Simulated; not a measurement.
# Counting the atoms in a cell of EuCo₂P₂

EuCo₂P₂, tetragonal, space group I4/mmm (No. 139); a = 3.829 Å and c = 9.536 Å. The picture shows the structure after relaxing cell and atoms with PBE with D3(BJ) dispersion.

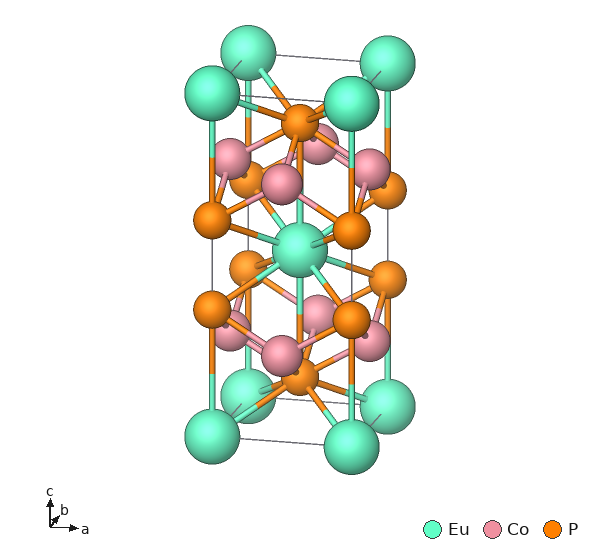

The picture shows more atoms than one cell owns: a corner is shared by eight cells, an edge by four and a face by two. That gives:

| element | place | drawn | share of each | atoms |
| --- | --- | --- | --- | --- |
| Eu | at a corner | 8 | 1/8 | 1 |
| Eu | inside | 1 | 1 | 1 |
| Co | on a face | 8 | 1/2 | 4 |
| P | on an edge | 8 | 1/4 | 2 |
| P | inside | 2 | 1 | 2 |

So the cell holds 2 Eu, 4 Co and 4 P, which is two formula units of EuCo₂P₂.

Its volume is 139.84 Å³ and the atoms in it weigh 663.56 u, so the density is 663.56 × 1.6605 / 139.84 = 7.88 g/cm³.

Cost of the run (cell relaxation, PBE+D3(BJ), spin-polarised, EuCo2P2, 5 atoms, k-mesh 12×12×12, cutoff 420 eV): 2.3 min of wall time on 8 threads of Arm Neoverse V2, shared host.
